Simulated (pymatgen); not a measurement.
# TiH₂: X-ray and neutron lines compared

TiH₂ (space group I4/mmm, No. 139), with a = 3.193 Å and c = 4.267 Å. Both patterns were computed from this one structure by kinematic theory, for Cu Kα₁ radiation (1.5406 Å) and neutrons of 1 Å (nuclear scattering alone). The axis d doesn’t depend on the wavelength, so lines of the same planes stand at the same place.

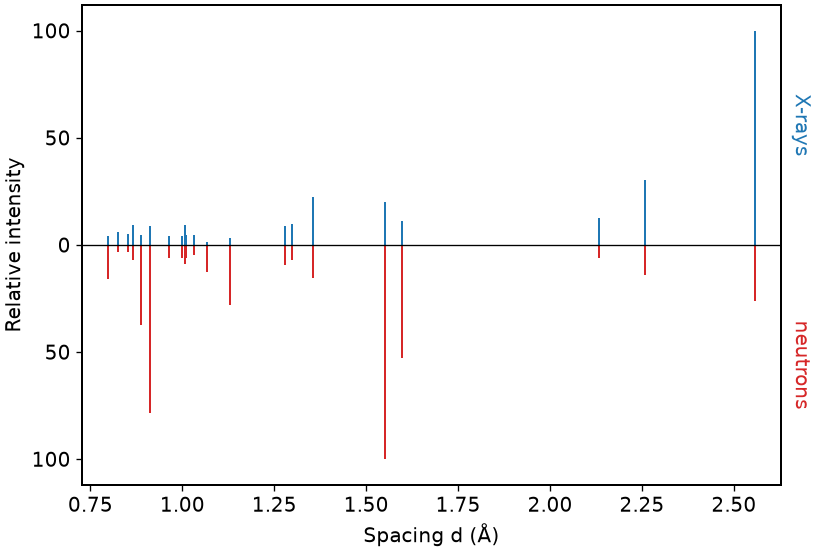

In the range that both cover, (101) (d = 2.557 Å) is the strongest line with X-rays and (112) (d = 1.551 Å) with neutrons. (112) goes from 20 % with X-rays to 100 % with neutrons. (101) goes from 100 % with X-rays to 26 % with neutrons. X-rays scatter from electrons, so Ti with 22 of them outweighs H with 1, and the atoms' scattering falls off towards small d. Neutrons scatter from nuclei, without such a fall-off, and with scattering lengths that have nothing to do with the number of electrons: −3.4 fm for Ti and −3.7 fm for H. Both patterns are scaled to their strongest line in the range shown; lines under about 0.5 % are missing.

Wall times of the underlying runs (pymatgen, TiH2), all on 1 thread of Arm Neoverse N1, shared host:

| run | wall time |
| --- | --- |
| X-ray powder pattern | 2.1 s |
| neutron powder pattern | 2.2 s |
